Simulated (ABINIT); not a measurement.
# Atomic motion in the optical modes of PbF₂

Fluorocronite (PbF₂) in the cubic space group Fm3̄m. Drawn are two of the zone-centre modes. The arrows give direction and relative size of each atom's displacement. Modes computed with LDA in ABINIT, at the computed lattice constants.

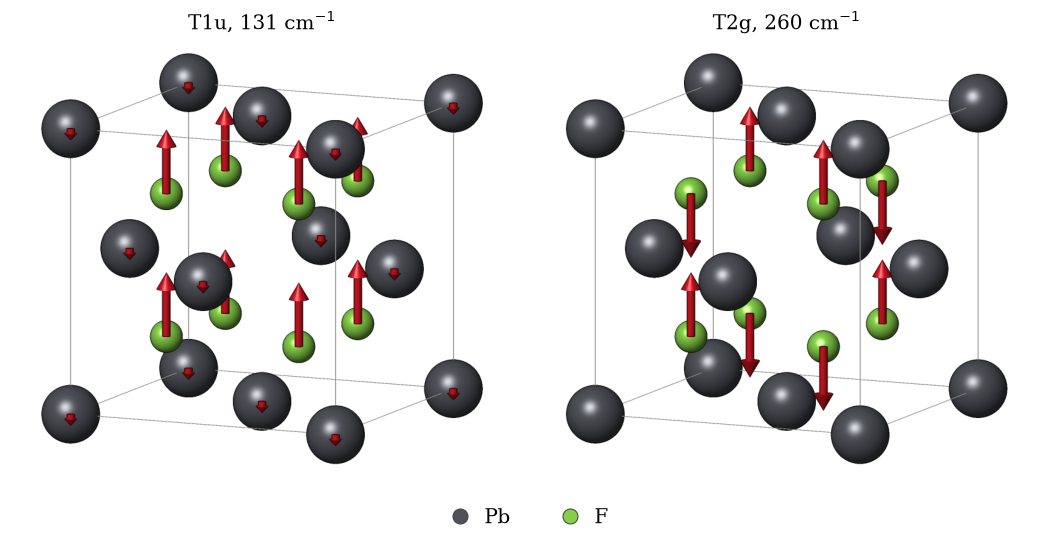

- The T1u mode at 131 cm⁻¹ is threefold, so the motion can also point elsewhere; in it F has 85 % of the kinetic energy. It absorbs infrared light.
- The T2g mode at 260 cm⁻¹ is threefold, so the motion can also point elsewhere; in it only F atoms move. It absorbs no infrared light.
- The electric field that a polar vibration sets up near the zone centre splits off a longitudinal mode at a higher frequency, which isn't drawn here.

Measured cost of this study's runs, whether or not they are used above (ABINIT, LDA, PbF2, 3 atoms, k-mesh 6×6×6, cutoff 34 Ha), on shared hosts:

| run | hardware | wall time |
| --- | --- | --- |
| single point | 4 MPI ranks of Arm Neoverse V2 | 24 s |
| zone-centre linear response | 4 MPI ranks of Arm Neoverse V2 | 20 min |
| zone-centre analysis | 1 thread of Arm Neoverse V2 | 0.52 s |

Each time is that of one step. Some steps read the files of earlier runs, which need not all be listed here.
